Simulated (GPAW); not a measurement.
# Near-edge structure at the N K edge of Co2N (Pnnm), part 2 of 3

What does one-electron theory with a core hole give for the N K edge of Co2N (Pnnm)?

GPAW 26.7.0; X-ray absorption from dipole matrix elements to empty bands, plane-wave PAW LDA.

So far. Step 2 (The field without a hole): The mesh shows no gap, so the system is treated as a metal and the core electron is put at the Fermi level (neutral cell).

### Step 4. Spectrum with XCH, N atom 5

The holes are 5.2 Å apart. In GPAW the data set carries the hole's charge, so charge=0 means a charged cell and charge=-1 a neutral one. The excited electron is kept in the cell, where it fills the lowest empty states and screens the hole. After the field has converged, empty bands are computed with the density fixed and the dipole matrix elements are summed.

The absorber has 2 Co at 1.88 Å and 4 Co at 1.94 Å (distorted octahedral, site symmetry 2/m).

Input file xas.py:

```python
import numpy as np
from ase import Atoms
from ase.parallel import parprint, paropen
from gpaw import GPAW, PW, FermiDirac, Mixer, MixerDif, setup_paths
from gpaw.test import gen
setup_paths.insert(0, '.')
gen('N', name='fch1s', xcname='LDA', corehole=(1, 0, 1), write_xml=True)
from gpaw.mpi import world
world.barrier()

atoms = Atoms('Co8N4',
    cell=[[-4.3443, 0, -2.8535],
     [4.3443, 0, -2.8535],
     [0, -4.6056, -2.8535]],
    scaled_positions=[[0.457, 0.218, 0.825],
     [0.957, 0.718, 0.825],
     [0.032, 0.293, 0.675],
     [0.532, 0.793, 0.675],
     [0.043, 0.282, 0.175],
     [0.543, 0.782, 0.175],
     [0.968, 0.707, 0.325],
     [0.468, 0.207, 0.325],
     [0.75, 0.25, 0.5],
     [0.25, 0.75, 0.5],
     [0, 0, 0],
     [0.5, 0.5, 0]],
    magmoms=[3.0, 3.0, -3.0, -3.0, 3.0, 3.0, -3.0, -3.0, 0.0, 0.0, 0.0, 0.0],
    pbc=True)
atoms.calc = calc = GPAW(legacy_gpaw=True, mode=PW(500, force_complex_dtype=True), xc='LDA', setups={8: 'fch1s'},
    kpts={'size': (4, 4, 4), 'gamma': True}, occupations=FermiDirac(0.1),
    charge=-1, mixer=MixerDif(0.05, 8, 50), maxiter=150,
    convergence={'density': 0.0001, 'eigenstates': 1e-6}, txt='scf.txt')
energy = atoms.get_potential_energy() + calc.get_reference_energy()
ef = calc.get_fermi_level()
out = dict(energy=energy, fermi=ef, forces=atoms.get_forces().tolist(), magmoms=atoms.get_magnetic_moments().tolist())
parprint(f'all-electron energy {energy:.4f} eV, Fermi level {ef:.4f} eV')
ev = np.array([[calc.get_eigenvalues(k, s) for k in range(len(calc.get_ibz_k_points()))] for s in range(calc.get_number_of_spins())])
out['homo'], out['lumo'], out['counts'] = ev[ev < ef].max(), ev[ev > ef].min(), sorted(set((ev < ef).sum((0, 2)).tolist()))
out['filled'] = (ev[:, 0] < ef).sum(1).tolist()

from ase.units import Ha
from gpaw.xas import dipole_matrix_elements
nb = int(calc.get_number_of_electrons() / 2) + 111
top, nb = nb, nb + 8 + nb // 12
nscf = calc.fixed_density(kpts={'size': (5, 5, 5), 'gamma': True}, nbands=nb,
    convergence={'bands': top, 'eigenstates': 5e-3}, maxiter=60, txt='nscf.txt')
cell = atoms.cell.array
ops = [cell.T @ U.T @ np.linalg.inv(cell.T) for U in nscf.wfs.kd.symmetry.op_scc]
E = np.arange(-6, 34, 0.1)
fwhm = np.interp(E, [4, 25], [0.9, 3.5])
Y, X, zero, highest = 0, 0, 1e9, 1e9
for spin in range(nscf.get_number_of_spins()):
    wfs = nscf.wfs
    mine = wfs.bd.get_slice()  # this rank's bands
    A = dipole_matrix_elements(wfs.setups[8])
    eps = np.zeros((wfs.kd.nibzkpts, nb))
    d = np.zeros((3, A.shape[1], wfs.kd.nibzkpts, nb), complex)
    for kpt in wfs.kpt_u:
        if kpt.s == spin and 8 in kpt.P_ani:
            eps[kpt.k, mine] = kpt.eps_n * Ha
            d[:, :, kpt.k, mine] = (kpt.weight * wfs.nspins / 2) ** 0.5 * np.inner(A, kpt.P_ani[8])
    world.sum(eps)
    world.sum(d)
    T = np.einsum('amkn,bmkn->abkn', d, d.conj()).real
    T = sum(np.einsum('ai,ijkn,bj->abkn', R, T, R) for R in ops) / len(ops)
    empty = eps > ef
    zero, highest = min(zero, eps[empty].min()), min(highest, eps[:, top - 1].min())
    lines = [(eps, T, empty)] if spin == 0 else lines + [(eps, T, empty)]
for eps, T, empty in lines:
    f = np.einsum('aakn->akn', T).reshape(3, -1)
    x = eps.ravel() - zero
    w = np.interp(x, E, fwhm) / 2.35482
    g = np.exp(-0.5 * ((E[:, None] - x) / w) ** 2) / (w * (2 * np.pi) ** 0.5)
    Y = Y + (f * empty.ravel()) @ g.T
    X = X + (f * ~empty.ravel()) @ g.T
out.update(E=E.round(2).tolist(), xas=Y.tolist(), xes=X.tolist(), zero=zero, valid=highest - zero, nk=len(eps), nb=nb)
for i in range(0, len(E), 10):
    parprint(f'{E[i]:7.2f}', *(f'{v:10.3e}' for v in Y[:, i]))
import json
with paropen('out.json', 'w') as f:
    json.dump(out, f)
```

Run with:

```bash
OMP_NUM_THREADS=1 mpirun -n 4 gpaw python xas.py
```

Numbers of over 12 decimals in the logs are rounded to 6 here.

The log of the run:

```text
Input parameters:
  charge: -1
  convergence: {density: 0.0001,
                eigenstates: 1e-06}
  kpts: {gamma: True,
         size: (4, 4, 4)}
  maxiter: 150
  mixer: {backend: pulay,
          beta: 0.05,
          method: difference,
          nmaxold: 8,
          weight: 50}
  mode: {ecut: 500.0,
         force_complex_dtype: True,
         name: pw}
  occupations: {fixmagmom: False,
                name: fermi-dirac,
                width: 0.1}
  setups: {8: fch1s}

Initialize ...

[... PAW data sets ...]

Reference energy: -308172.891159  # eV

Spin-polarized calculation.
Initial magnetic moment: 0.000000

[... convergence settings ...]
Symmetries present (total): 2
  [... symmetry matrices ...]

64 k-points: 4 x 4 x 4 Monkhorst-Pack grid + [1/8,1/8,1/8]
24 k-points in the irreducible part of the Brillouin zone
       k-points in crystal coordinates                weights
   0:     0.00000000    0.00000000    0.00000000          1/64
   1:     0.00000000    0.00000000    0.25000000          2/64
   2:     0.00000000    0.00000000    0.50000000          1/64
   3:     0.25000000   -0.25000000   -0.25000000          2/64
   4:     0.25000000   -0.25000000    0.00000000          2/64
   5:     0.25000000   -0.25000000    0.25000000          2/64
   6:     0.25000000   -0.25000000    0.50000000          2/64
   7:     0.25000000    0.00000000   -0.25000000          4/64
   8:     0.25000000    0.00000000    0.00000000          4/64
   9:     0.25000000    0.00000000    0.25000000          4/64
          ...
  23:     0.50000000    0.50000000    0.50000000          1/64

Wave functions: Plane wave expansion
  Cutoff energy: 500.000 eV
  Number of coefficients (min, max): 2868, 2928
  Pulay-stress correction: 0.000000 eV/Ang^3 (de/decut=0.000000)
  Using FFTW library
  Wavefunction extrapolation:
    Improved wavefunction reuse through dual PAW basis

Occupation numbers: Fermi-Dirac:
  width: 0.1000  # eV

Eigensolver
   Davidson(niter=2)

Densities:
  Coarse grid: 28*28*28 grid
  Fine grid: 56*56*56 grid
  Total Charge: 0.000000

Density mixing:
  Method: difference
  Backend: pulay
  Linear mixing parameter: 0.05
  old densities: 8
  Width of damping distribution: 1.1
  Damping of long wavelength oscillations: 50

[... Hamiltonian set-up ...]
Number of atoms: 12
Number of atomic orbitals: 88
Number of bands in calculation: 60
Number of valence electrons: 93
Bands to converge: occupied

... initialized

Initializing position-dependent things.

Density initialized from atomic densities
Creating initial wave functions:
  60 bands from LCAO basis set

               N

                 Co
               N
           Co
               Co
                 Co
        N         N
          Coo
               Co

          Co

Atomic positions and initial magnetic moments

Positions:
   0 Co    -1.038288   -3.799620   -4.280250    ( 0.0000,  0.0000,  3.0000)
   1 Co    -1.038288   -3.799620   -7.133750    ( 0.0000,  0.0000,  3.0000)
   2 Co     1.133862   -3.108780   -2.853500    ( 0.0000,  0.0000, -3.0000)
   3 Co     1.133862   -3.108780   -5.707000    ( 0.0000,  0.0000, -3.0000)
   4 Co     1.038288   -0.805980   -1.426750    ( 0.0000,  0.0000,  3.0000)
   5 Co     1.038288   -0.805980   -4.280250    ( 0.0000,  0.0000,  3.0000)
   6 Co    -1.133862   -1.496820   -5.707000    ( 0.0000,  0.0000, -3.0000)
   7 Co    -1.133862   -1.496820   -2.853500    ( 0.0000,  0.0000, -3.0000)
   8 N     -2.172150   -2.302800   -4.280250    ( 0.0000,  0.0000,  0.0000)
   9 N      2.172150   -2.302800   -4.280250    ( 0.0000,  0.0000,  0.0000)
  10 N      0.000000    0.000000    0.000000    ( 0.0000,  0.0000,  0.0000)
  11 N      0.000000    0.000000   -2.853500    ( 0.0000,  0.0000,  0.0000)

Unit cell:
           periodic     x           y           z      points  spacing
[...]
8 N  ( 0.000000,  0.000000, -0.234708)
   9 N  ( 0.000000,  0.000000, -0.000890)
  10 N  ( 0.000000,  0.000000,  0.006508)
  11 N  ( 0.000000,  0.000000,  0.006508)

Energy contributions relative to reference atoms: (reference = -308172.891159)

Kinetic:       +108.117227
Potential:      -95.996394
External:        +0.000000
XC:            -143.245991
Entropy (-ST):   -0.431899
Local:           +0.286799
SIC:             +0.000000
--------------------------
Free energy:   -131.270258
Extrapolated:  -131.054308

Spin contamination: 0.662377 electrons
Showing only first 2 kpts
                      Up                     Down
 Kpt  Band  Eigenvalues  Occupancy  Eigenvalues  Occupancy
  0    44     10.32044    0.61290     10.01729    0.97043
  0    45     10.39148    0.43762     10.16903    0.87801
  0    46     10.39899    0.41923     10.17669    0.86956
  0    47     10.44082    0.32207     10.26935    0.72521

  1    44     10.08105    0.94550      9.87304    0.99285
  1    45     10.41072    0.39096     10.07264    0.94967
  1    46     10.46450    0.27268     10.27731    0.70907
  1    47     10.47831    0.24616     10.31866    0.61713

Fermi level: 10.36640

No gap
No difference between direct/indirect transitions

Forces in eV/Ang:
  0 Co    1.06880   -0.79344   -0.00000
  1 Co    0.40690   -0.04033   -0.00000
  2 Co   -0.34668   -0.52671   -0.66409
  3 Co   -0.34668   -0.52671    0.66409
  4 Co   -1.06880    0.79344   -0.00000
  5 Co   -0.40690    0.04033   -0.00000
  6 Co    0.34668    0.52671   -0.66409
  7 Co    0.34668    0.52671    0.66409
  8 N     0.00000    0.00000    0.00000
  9 N     0.00000    0.00000   -0.00000
 10 N     0.00000    0.00000   -0.07207
 11 N     0.00000    0.00000    0.07207
Scalar-relativistic atomic LDA calculation for N (Nitrogen, Z=7)
Core hole in 1s state (1s occupation: 1.0)
300 radial gridpoints.
|------------------------------------------------|
|------------------------------------------------|
[... the atom generator's iteration count ...]

Energy contributions:
-------------------------
Kinetic:      +38.530757
XC:            -4.452581
Potential:    -72.816894
-------------------------
Total:        -38.738717

state      eigenvalue         ekin         rmax
-----------------------------------------------
1s^1.0 :   -16.643762    23.347388        0.145
2s^2.0 :    -1.332146     3.154276        0.915
2p^3.0 :    -0.925852     2.958273        0.782
-----------------------------------------------
(units: Bohr and Hartree)

Generating PAW setup
Kinetic energy of the core from tauc = 23.362075
Cutoffs:
rc(s)=1.140
rc(p)=1.000
rc(d)=1.090
rc(vbar)=1.120
rc(comp)=1.090
rc(nct)=1.140

Kinetic energy of the core states: 23.347388
Charge: 1.0
Core electrons: 1.0
Valence electrons: 5.0
Pseudo-core charge: 0.003881
Shape function alpha=8.417
Pseudo-electron charge 4.904142
state    eigenvalue         norm
--------------------------------
2s(2) :    -1.332146     1.098259
*s    :    -0.332146
2p(3) :    -0.925852     0.901248
*p    :     0.074148
*d    :     0.000000
--------------------------------

Diagonalizing with gridspacing h=0.050

state   all-electron     PAW
-------------------------------
2s:      -1.332146    -1.333594
2p:      -0.925852    -0.929974
*d:                   -0.063788
*f:                   -0.013854
-------------------------------
<dir> UserWarning: Initial realspace grid (27,27,28) inconsistent with symmetries.
  warnings.warn(
<dir> UserWarning: Using symmetrized grid: (28,28,28).

  warnings.warn('Using symmetrized grid: ({},{},{}).\n'.format(*N_c))
<dir> UserWarning: Initial realspace grid (27,27,28) inconsistent with symmetries.
  warnings.warn(
<dir> UserWarning: Initial realspace grid (27,27,28) inconsistent with symmetries.
  warnings.warn(
<dir> UserWarning: Using symmetrized grid: (28,28,28).

  warnings.warn('Using symmetrized grid: ({},{},{}).\n'.format(*N_c))
<dir> UserWarning: Using symmetrized grid: (28,28,28).

  warnings.warn('Using symmetrized grid: ({},{},{}).\n'.format(*N_c))
<dir> UserWarning: Initial realspace grid (27,27,28) inconsistent with symmetries.
  warnings.warn(
<dir> UserWarning: Using symmetrized grid: (28,28,28).

  warnings.warn('Using symmetrized grid: ({},{},{}).\n'.format(*N_c))
all-electron energy -308303.9455 eV, Fermi level 10.3664 eV
  -6.00  1.360e-58  7.389e-59  5.912e-59
  -5.00  3.424e-42  1.959e-42  1.549e-42
  -4.00  9.598e-29  5.795e-29  4.491e-29
  -3.00  3.072e-18  1.958e-18  1.477e-18
  -2.00  1.176e-10  7.879e-11  5.792e-11
  -1.00  6.041e-06  4.187e-06  3.115e-06
  -0.00  6.602e-04  4.661e-04  4.269e-04
[...]
31.00  1.388e-04  9.748e-05  2.058e-04
  32.00  1.195e-04  9.724e-05  1.889e-04
  33.00  1.054e-04  1.133e-04  1.741e-04
[key lines of the parts left out:]
Converged after 26 iterations.
Dipole moment: (-0.111848, -0.000000, -0.003836) |e|*Ang
```

Elapsed: 6.5 min, on 4 MPI ranks of Intel Xeon Platinum 8259CL at 2.50GHz (Skylake/Cascade Lake), shared host; peak memory 0.71 GiB; 26 min of CPU time.

The N K spectrum, N atom 5, excited-electron core hole (neutral cell) (energy from the lowest empty level; intensity scaled to a mean of 1 over the first 20 eV; polarised curves are means over the symmetry-equivalent atoms):

```
E (eV)  isotropic  ε ∥ x  ε ∥ y  ε ∥ z
  -2.0       0.00   0.00   0.00   0.00
  -0.5       0.36   0.48   0.34   0.27
   1.0       3.15   2.88   2.99   3.58
   2.5       0.44   0.33   0.32   0.69
   4.0       1.23   1.62   1.64   0.42
   5.5       0.49   0.48   0.56   0.44
   7.0       1.27   1.05   1.35   1.41
   8.5       1.11   0.90   0.97   1.45
  10.0       0.77   1.08   0.54   0.70
  11.5       0.61   0.67   0.45   0.71
  13.0       0.81   0.77   0.59   1.05
  14.5       0.94   0.75   0.87   1.22
  16.0       0.96   0.77   0.89   1.21
  17.5       0.69   0.60   0.76   0.72
  19.0       0.71   0.54   1.12   0.47
  20.5       0.72   0.71   1.09   0.36
  22.0       0.53   0.78   0.58   0.24
  23.5       0.41   0.68   0.32   0.23
  25.0       0.45   0.62   0.41   0.32
  26.5       0.59   0.67   0.61   0.49
  28.0       0.69   0.75   0.65   0.68
  29.5       0.66   0.67   0.50   0.80
  31.0       0.56   0.53   0.37   0.78
```

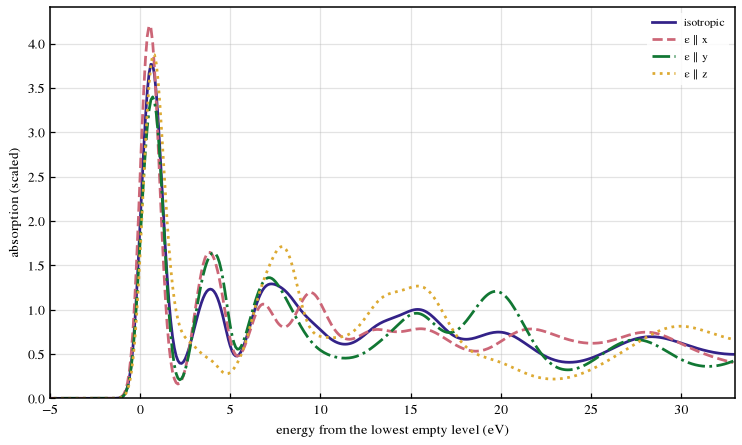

The N K edge, N atom 5, excited-electron core hole (neutral cell): main maxima at 0.6, 3.9 and 7.3 eV.

Main maxima below 24 eV (height): 0.6 eV (3.77), 3.9 eV (1.23), 7.3 eV (1.29), 15.4 eV (1.00) and 19.9 eV (0.75). A K edge sees empty p states; the first features are N p mixed into the empty d states of the Co neighbours, and the broad ones above probably into the cations' higher empty bands.

The total-energy difference is 395.14 eV. The functional leaves an error in such absolute values: in the free atom LDA prices this hole 3.5 eV below PBE (computed apart), and PBE is itself good to a few eV.

### Step 5. Reference energy of the cell

The cell and mesh change for the next run, so it gets a reference energy of its own.

Input file scf.py:

```python
import numpy as np
from ase import Atoms
from ase.parallel import parprint, paropen
from gpaw import GPAW, PW, FermiDirac, Mixer, MixerDif, setup_paths
from gpaw.test import gen
setup_paths.insert(0, '.')
gen('N', name='nch1s', xcname='LDA', corehole=(1, 0, 0), write_xml=True)
from gpaw.mpi import world
world.barrier()

atoms = Atoms('Co4N2',
    cell=[[0, 0, 2.8535],
     [4.3443, 0, 0],
     [0, 4.6056, 0]],
    scaled_positions=[[0.5, 0.761, 0.175],
     [0, 0.261, 0.325],
     [0.5, 0.239, 0.825],
     [0, 0.739, 0.675],
     [0.5, 0.5, 0.5],
     [0, 0, 0]],
    magmoms=[3.0, -3.0, 3.0, -3.0, 0.0, 0.0],
    pbc=True)
atoms.calc = calc = GPAW(legacy_gpaw=True, mode=PW(500, force_complex_dtype=True), xc='LDA', setups={4: 'nch1s'},
    kpts={'size': (6, 4, 4), 'gamma': True}, occupations=FermiDirac(0.1),
    charge=0, mixer=MixerDif(0.05, 8, 50), maxiter=150,
    convergence={'density': 0.0001, 'eigenstates': 1e-6}, txt='scf.txt')
energy = atoms.get_potential_energy() + calc.get_reference_energy()
ef = calc.get_fermi_level()
out = dict(energy=energy, fermi=ef, forces=atoms.get_forces().tolist(), magmoms=atoms.get_magnetic_moments().tolist())
parprint(f'all-electron energy {energy:.4f} eV, Fermi level {ef:.4f} eV')
ev = np.array([[calc.get_eigenvalues(k, s) for k in range(len(calc.get_ibz_k_points()))] for s in range(calc.get_number_of_spins())])
out['homo'], out['lumo'], out['counts'] = ev[ev < ef].max(), ev[ev > ef].min(), sorted(set((ev < ef).sum((0, 2)).tolist()))
out['filled'] = (ev[:, 0] < ef).sum(1).tolist()
import json
with paropen('out.json', 'w') as f:
    json.dump(out, f)
```

Run with:

```bash
OMP_NUM_THREADS=1 mpirun -n 4 gpaw python scf.py
```

The log of the run:

```text
Input parameters:
  convergence: {density: 0.0001,
                eigenstates: 1e-06}
  kpts: {gamma: True,
         size: (6, 4, 4)}
  maxiter: 150
  mixer: {backend: pulay,
          beta: 0.05,
          method: difference,
          nmaxold: 8,
          weight: 50}
  mode: {ecut: 500.0,
         force_complex_dtype: True,
         name: pw}
  occupations: {fixmagmom: False,
                name: fermi-dirac,
[...]
2s(2) :    -0.676924     1.071713
*s    :     0.323076
2p(3) :    -0.265967     0.952074
*p    :     0.734033
*d    :     0.000000
--------------------------------

Diagonalizing with gridspacing h=0.050

state   all-electron     PAW
-------------------------------
2s:      -0.676924    -0.677975
2p:      -0.265967    -0.268121
*d:                    0.048644
*f:                    0.076426
-------------------------------
all-electron energy -154349.5468 eV, Fermi level 10.2874 eV
[key lines of the parts left out:]
Converged after 17 iterations.
Dipole moment: (-0.000000, 0.000000, -0.000000) |e|*Ang
Free energy:    -54.828448
Fermi level: 10.28742
```

The job ended after 28 s (4 MPI ranks; peak memory 0.26 GiB).

[end of part 2 of 3]

[Banner, clock and machine lines of the logs are left out without a mark of their own.]

[Logs are printed without paths, hosts, clocks, repeated set-up lines and the standing remarks that a program may print on its own settings, such as how far it seeks lower states.]

[Hosts, paths, dates, database ids (printed as entryN), source tags and the programs' standing remarks are cut or masked in the printed files.]

[Lists of maxima count a maximum above −3 eV only where it reaches 4 % of the highest in the window and stands out from its surroundings by 2 % of it (1.5 % where it reaches 55 %); shoulders and weaker maxima are passed over, and of the rest the first, up to two pre-edge ones and the few strongest are named.]
